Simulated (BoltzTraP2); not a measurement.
# LaN: Seebeck coefficient across the gap

LaN in the hexagonal space group P6₃mc, a = 4.101 Å and c = 5.720 Å. Bands from the unnamed code with r²SCAN, interpolated and summed by BoltzTraP2 with a constant relaxation time.

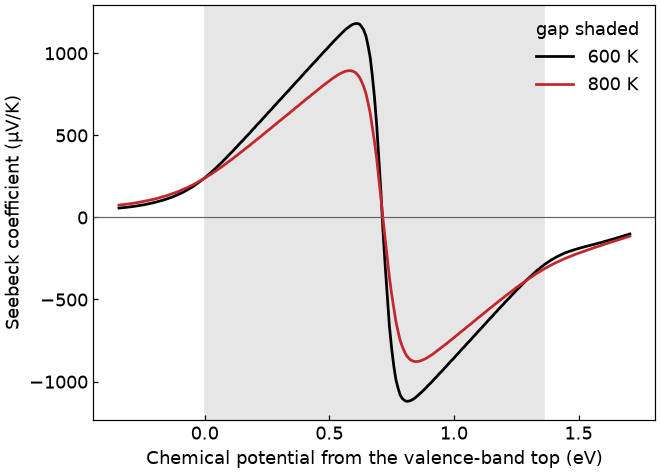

At 600 K S reaches 1181 µV/K on the hole side of the gap and −1120 µV/K on the electron side. It passes through zero at 0.71 eV, where the parts of holes and electrons cancel, close to the middle of the gap. The rule of Goldsmid and Sharp, E_g ≈ 2e|S|T at the largest |S|, gives 1.42 eV; the gap of these bands is 1.36 eV. r²SCAN tends to make gaps too small, and the peaks with them. This is not the usual form of LaN, which has the space group Fm3̄m.

Unless a measurement is named, the values are calculated.

Wall times in the study that this comes from, which may hold more runs than are used here (r2SCAN, LaN, 4 atoms), all on 2 threads of Intel Xeon 6975P-C (Granite Rapids), shared host:

| program | run | k-mesh | cutoff | dense mesh | wall time |
| --- | --- | --- | --- | --- | --- |
| unnamed code | SCF | 9×9×6 | 500 eV | – | 6.1 s |
| unnamed code | SCF, dense-mesh levels and bands, from a saved state | 9×9×6 | 500 eV | 18×18×10 | 16 s |
| BoltzTraP2 | BoltzTraP2 interpolation and integration | – | – | 18×18×10 | 5.1 s |
